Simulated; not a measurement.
Input of the run:

```
crystal:
  lattice:
    - [4.4143244878, 0.0, 0.0]
    - [0.0, 3.9204113231, 0.0]
    - [0.0, 0.0, 31.36]
  atoms:
    - { symbol: Ca, position: [0.0, 0.0, 0.239951696] }
    - { symbol: Sn, position: [0.5, 0.0, 0.3344466369] }
    - { symbol: Se, position: [0.5, 0.5, 0.2406171272] }
    - { symbol: F, position: [0.0, 0.0, 0.3099107238] }
    - { symbol: F, position: [0.5, 0.5, 0.3702906529] }
  periodic: [true, true, false]
basis:
  ecutwfc: 420
kpoints:
  mp_grid: { grid: [6, 8, 1] }
  band_path:
    path:
      - [0.0, 0.0, 0.0]
      - [0.0, 0.5, 0.0]
      - [0.5, 0.5, 0.0]
      - [0.5, 0.0, 0.0]
      - [0.0, 0.0, 0.0]
    npoints: 14
hamiltonian:
  xc: pbe
  dispersion: d3bj
scf:
  occupations: { method: gaussian, width: 0.02 }
  n_extra_bands: 12
output:
  forces: true
  stress: true
  eigenvalues: true
  populations: true
  dos: { projected: true, de: 0.02, nscf_kmesh: { grid: [9, 12, 1] } }
  bader: true
  write_density: true
  write_potential: true
  elf: true
  volumetric_format: npy
```

Launched with:
```bash
dft run input.yaml --threads 1 --pin off --max-ram 2560MiB --backend cpu --events-out ev --progress --plain --runs-dir out
```

What will the band structure look like? The path is Γ–X–S–Y–Γ.

The bands leave a gap. The gap along this path is 2.03 eV and direct: both edges lie at Γ. The top valence level at Γ is a single band, not degenerate (spin aside). The top valence band spans 1.0 eV and the lowest conduction band 1.2 eV. The direct gaps are 3.41 eV at S, 2.03 eV at Γ and 3.50 eV at Y.

The structure is an invented one, so it need not be a known or stable phase.

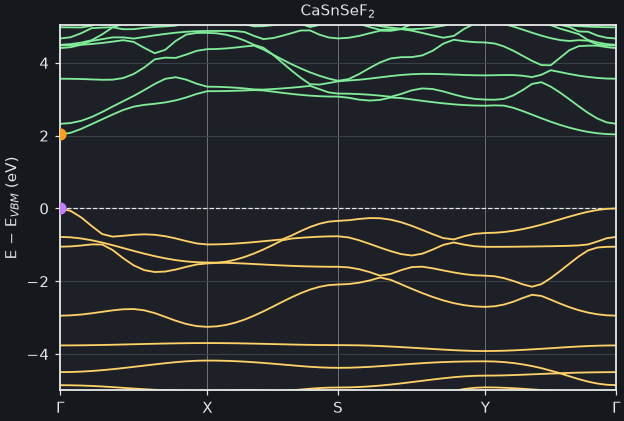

Band structure. Energies are counted from the top of the valence band.

The PBE+D3(BJ) single point behind this (5 atoms in its input) took 3.1 min on one thread of Arm Neoverse V2, with a peak memory of 1 GiB. The host was shared, so the time is rough. The program was a development build.
